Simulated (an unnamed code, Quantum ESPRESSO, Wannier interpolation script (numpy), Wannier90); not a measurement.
# Co: anomalous Hall and Nernst conductivities from Wannier functions, part 2 of 3

Aim: the intrinsic anomalous Hall and Nernst conductivities of Co, and how far they are converged.

Quantum ESPRESSO and Wannier90; PBE, plane waves, spinors with spin–orbit coupling; Wannier interpolation.

So far. Step 2 (Self-consistent run): The run ends ferromagnetic, in the typed pattern. Step 4 (States on the Wannier mesh): The Davidson solver's overlap matrix lost its positive definiteness, a known stop of this solver when many empty states are asked for; the log doesn't name the cause. The step is repeated with the slower conjugate-gradient solver.

### 7. Subspace and localisation

Level of this step: PBE plane-wave DFT on spinors with spin-orbit coupling, PseudoDojo norm-conserving fully relativistic potentials; Wannier functions (Wannier90).

Wannier90 first disentangles the subspace, then fixes the gauge.

File w.win:

```
num_wann = 36
num_bands = 74
exclude_bands = 1-16
dis_win_max = 65.72
dis_froz_max = 21.73
dis_num_iter = 200
dis_conv_tol = 1e-7
dis_mix_ratio = 0.8
num_iter = 200
conv_tol = 1e-6
conv_window = 4
num_print_cycles = 50
guiding_centres = true
spinors = true
spn_formatted = true
write_u_matrices = true
begin projections
f=0.333333,0.666667,0.250000:s;p;d
f=0.666667,0.333333,0.750000:s;p;d
end projections
begin unit_cell_cart
ang
 2.50740000 0.00000000 0.00000000
 -1.25370000 2.17147210 0.00000000
 0.00000000 0.00000000 4.06990000
end unit_cell_cart
begin atoms_frac
Co 0.33333333 0.66666667 0.25000000
Co 0.66666667 0.33333333 0.75000000
end atoms_frac
mp_grid = 6 6 4
begin kpoints
 0.0000000000 0.0000000000 0.0000000000
 0.0000000000 0.0000000000 0.2500000000
 0.0000000000 0.0000000000 0.5000000000
 ... (the rest of the uniform mesh)
end kpoints
```

Started as:

```console
OMP_NUM_THREADS=1 mpirun -n 16 wannier90.x w > wannier90.out
```

What it wrote:

```text
[excerpt: banners, tables of k-points and intermediate centres left out]
                                    SYSTEM
                                    ------
                              Lattice Vectors (Ang)
                    a_1     2.507400   0.000000   0.000000
                    a_2    -1.253700   2.171472   0.000000
                    a_3     0.000000   0.000000   4.069900
                   Unit Cell Volume:      22.15958  (Ang^3)
                        Reciprocal-Space Vectors (Ang^-1)
                    b_1     2.505857   1.446757  -0.000000
                    b_2     0.000000   2.893514   0.000000
                    b_3     0.000000  -0.000000   1.543818
 *----------------------------------------------------------------------------*
 |   Site       Fractional Coordinate          Cartesian Coordinate (Ang)     |
 +----------------------------------------------------------------------------+
 | co   1   0.33333   0.66667   0.25000   |   -0.00000   1.44765   1.01747    |
 | co   2   0.66667   0.33333   0.75000   |    1.25370   0.72382   3.05242    |
 *----------------------------------------------------------------------------*
                                ------------
                                K-POINT GRID
                                ------------
             Grid size =  6 x  6 x  4      Total points =  144
 *---------------------------------- MAIN ------------------------------------*
 |  Number of Wannier Functions               :                36             |
 |  Number of Objective Wannier Functions     :                36             |
 |  Number of input Bloch states              :                74             |
[... cut ...]
  WF centre and spread    4  ( -0.049067,  1.511872,  0.448748 )     0.90317476
  WF centre and spread    5  (  0.571949,  1.580026,  0.986119 )     0.87983470
  WF centre and spread    6  (  0.584537,  1.670184,  1.044435 )     0.90495146
  WF centre and spread    7  (  0.024590,  0.856840,  0.991185 )     0.87347109
  WF centre and spread    8  (  0.024418,  0.822678,  1.023503 )     0.88561214
  WF centre and spread    9  ( -0.013431,  1.446596,  0.524487 )     0.84066206
  WF centre and spread   10  ( -0.012648,  1.433495,  1.533724 )     0.85556920
  WF centre and spread   11  (  0.017173,  1.453797,  1.038247 )     0.43279603
  WF centre and spread   12  (  0.028604,  1.458058,  0.995415 )     0.47028979
  WF centre and spread   13  ( -0.000585,  1.423878,  1.053349 )     0.43828883
  WF centre and spread   14  ( -0.000557,  1.411820,  0.982325 )     0.47357357
  WF centre and spread   15  ( -0.502639,  1.415128,  1.005282 )     0.81428052
  WF centre and spread   16  ( -0.449471,  1.388726,  1.022868 )     0.78243630
  WF centre and spread   17  (  0.044817,  1.422904,  1.017856 )     0.43923116
  WF centre and spread   18  (  0.088049,  1.404140,  1.017030 )     0.49738621
  WF centre and spread   19  (  1.371705,  0.230095,  3.105692 )     0.81720774
  WF centre and spread   20  (  1.467025,  0.243219,  2.981680 )     0.83212190
  WF centre and spread   21  (  1.277129,  0.683547,  2.491597 )     0.90460124
  WF centre and spread   22  (  1.303372,  0.659685,  3.621158 )     0.90319416
  WF centre and spread   23  (  0.681752,  0.591440,  3.083817 )     0.87983675
  WF centre and spread   24  (  0.669108,  0.501067,  3.025846 )     0.90509497
  WF centre and spread   25  (  1.229117,  1.314635,  3.078719 )     0.87347025
  WF centre and spread   26  (  1.229628,  1.348857,  3.046291 )     0.88557249
  WF centre and spread   27  (  1.267150,  0.724880,  3.545400 )     0.84065172
  WF centre and spread   28  (  1.266051,  0.737981,  2.536239 )     0.85551517
  WF centre and spread   29  (  1.236530,  0.717675,  3.031649 )     0.43279642
  WF centre and spread   30  (  1.224967,  0.713403,  3.074521 )     0.47033209
  WF centre and spread   31  (  1.254286,  0.747599,  3.016545 )     0.43829204
  WF centre and spread   32  (  1.254257,  0.759638,  3.087652 )     0.47360358
  WF centre and spread   33  (  1.756331,  0.756349,  3.064597 )     0.81427447
  WF centre and spread   34  (  1.702444,  0.782723,  3.046802 )     0.78195010
  WF centre and spread   35  (  1.208874,  0.748569,  3.052044 )     0.43923661
  WF centre and spread   36  (  1.165396,  0.767474,  3.052860 )     0.49763507
  Sum of centres and spreads ( 22.566592, 39.086486, 73.258201 )    26.09067996
         Spreads (Ang^2)       Omega I      =    20.078229939
        ================       Omega D      =     0.024834333
                               Omega OD     =     5.987615637
    Final Spread (Ang^2)       Omega Total  =    26.090679910
 Writing checkpoint file w.chk... done
 *---------------------------------------------------------------------------*
 |                               PLOTTING                                    |
 *---------------------------------------------------------------------------*
 *===========================================================================*
 *===========================================================================*
 All done: wannier90 exiting
```

Read from the output:

```yaml
gauge_invariant_spread: 20.08 Å²
diagonal_spread: 0.02483 Å²
off_diagonal_spread: 5.988 Å²
total_spread: 26.09 Å²
```

### 8. Hall conductivity by postw90

postw90 sums the same curvature point by point at zero temperature, here on a coarse mesh as a check of size and sign.

File w.win:

```
(the same file with)
berry = true
berry_task = ahc
berry_kmesh = 42 42 28
fermi_energy_min = 17.7296
fermi_energy_max = 19.7296
fermi_energy_step = 0.1
```

Started as:

```console
OMP_NUM_THREADS=1 mpirun -n 16 postw90.x w > ahc.out
```

What it wrote:

```text
[excerpt: banners, tables of k-points and intermediate centres left out]
                                    SYSTEM
                                    ------
                              Lattice Vectors (Ang)
                    a_1     2.507400   0.000000   0.000000
                    a_2    -1.253700   2.171472   0.000000
                    a_3     0.000000   0.000000   4.069900
                   Unit Cell Volume:      22.15958  (Ang^3)
                        Reciprocal-Space Vectors (Ang^-1)
                    b_1     2.505857   1.446757  -0.000000
                    b_2     0.000000   2.893514   0.000000
                    b_3     0.000000  -0.000000   1.543818
 *----------------------------------------------------------------------------*
 |   Site       Fractional Coordinate          Cartesian Coordinate (Ang)     |
 +----------------------------------------------------------------------------+
 | co   1   0.33333   0.66667   0.25000   |   -0.00000   1.44765   1.01747    |
 | co   2   0.66667   0.33333   0.75000   |    1.25370   0.72382   3.05242    |
 *----------------------------------------------------------------------------*
 *-------------------------------- POSTW90 -----------------------------------*
 |  Number of Wannier Functions               :                36             |
 |  Number of electrons per state             :                 1             |
 |  Scissor shift applied to conduction bands :             0.000             |
 |  Number of valence bands                   :       not defined             |
 |  Fermi energy     :      21 steps from   17.730 to   19.730 eV             |
 |  Output verbosity (1=low, 5=high)          :                 1             |
 |  Timing Level (1=low, 5=high)              :                 1             |
[... cut ...]
 ==========   -14.4247   -27.9277  -471.8704
 Fermi energy (ev):   18.7296
  Points triggering refinement:   18( 0.04%)
 AHC (S/cm)       x          y          z
 ==========  3822.2193   202.4562  -425.2295
 Fermi energy (ev):   18.8296
  Points triggering refinement:   30( 0.06%)
 AHC (S/cm)       x          y          z
 ==========   262.2005    12.6700  -448.4533
 Fermi energy (ev):   18.9296
  Points triggering refinement:   60( 0.12%)
 AHC (S/cm)       x          y          z
 ==========   123.3814   349.6960  -373.4535
 Fermi energy (ev):   19.0296
  Points triggering refinement:    3( 0.01%)
 AHC (S/cm)       x          y          z
 ==========    -1.6587     0.9416  -258.1546
 Fermi energy (ev):   19.1296
  Points triggering refinement:   78( 0.16%)
 AHC (S/cm)       x          y          z
 ==========     2.6520    10.5678  -283.8909
 Fermi energy (ev):   19.2296
  Points triggering refinement:   34( 0.07%)
 AHC (S/cm)       x          y          z
 ==========     0.8518    10.3247   -29.5789
 Fermi energy (ev):   19.3296
  Points triggering refinement:   56( 0.11%)
 AHC (S/cm)       x          y          z
 ==========    -3.5831     8.0293    49.0029
 Fermi energy (ev):   19.4296
  Points triggering refinement:   36( 0.07%)
 AHC (S/cm)       x          y          z
 ==========    -1.6283    10.7403   194.0445
 Fermi energy (ev):   19.5296
  Points triggering refinement:  136( 0.28%)
 AHC (S/cm)       x          y          z
 ==========   -77.9670   -30.1049   274.5682
 Fermi energy (ev):   19.6296
  Points triggering refinement:  163( 0.33%)
 AHC (S/cm)       x          y          z
 ==========    57.6208   278.1538   324.6185
 Fermi energy (ev):   19.7296
  Points triggering refinement:  120( 0.24%)
 AHC (S/cm)       x          y          z
 ==========   -10.0746  -152.9377  -295.6508
 *===========================================================================*
 *===========================================================================*
 All done: postw90 exiting
```

T = 0 K, mesh [42, 42, 28]. Table of anomalous Hall conductivity by shift of the Fermi energy, zero at the Fermi energy typed for the model:

```tsv
shift of the Fermi energy (eV)	yz (S/cm)	zx (S/cm)	xy (S/cm)
-1.000	91.6	150	-1364
-0.900	-87.1	-91.8	-2472
-0.800	77.5	-169	-2842
-0.700	1.9	15.3	-80.4
-0.600	-57.9	-44.8	-1805
-0.500	-220	-111	-1071
-0.400	188	-0.2	-642
-0.300	-20.7	-14.7	-318
-0.200	18.3	-3.7	-608
-0.100	-14.4	-27.9	-472
0.000	3822	202	-425
0.100	262	12.7	-448
0.200	123	350	-374
0.300	-1.7	0.9	-258
0.400	2.7	10.6	-284
0.500	0.9	10.3	-29.6
0.600	-3.6	8	49
0.700	-1.6	10.7	194
0.800	-78	-30.1	275
0.900	57.6	278	325
1.000	-10.1	-153	-296
```

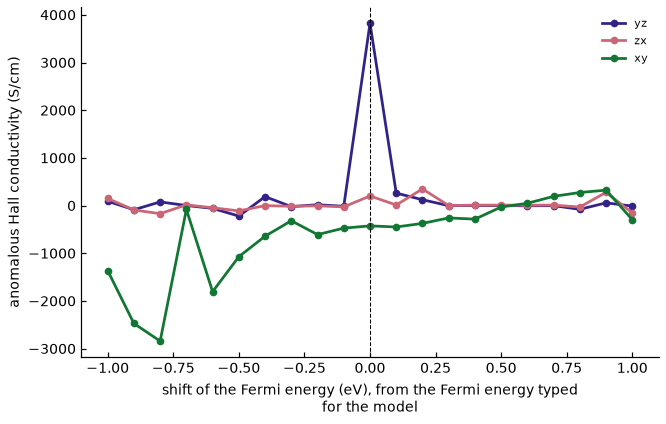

Anomalous Hall conductivity against shift of the Fermi energy.

The scan is centred on the Fermi energy typed for the model. At zero temperature and on this coarse mesh it is a rough check.

(Continued in part 3 of 3.)

[Logs and program files are shortened in this print: banners, set-up blocks, solver, clock and traceback lines can be left out without a mark of their own.]

[Logs are printed without paths, hosts, clocks, repeated set-up lines and the standing remarks that a program may print on its own settings, such as how far it seeks lower states.]

[Hosts, paths, dates, database ids (printed as entryN), source tags and the programs' standing remarks are cut or masked in the printed files.]

[Where a cell is said to come from a database of computed structures, the database is the Materials Project.]

[Lattice constants of own cells that a recipe calls measured were typed without a cited source.]

[This study's Quantum ESPRESSO runs used version 7.5.]
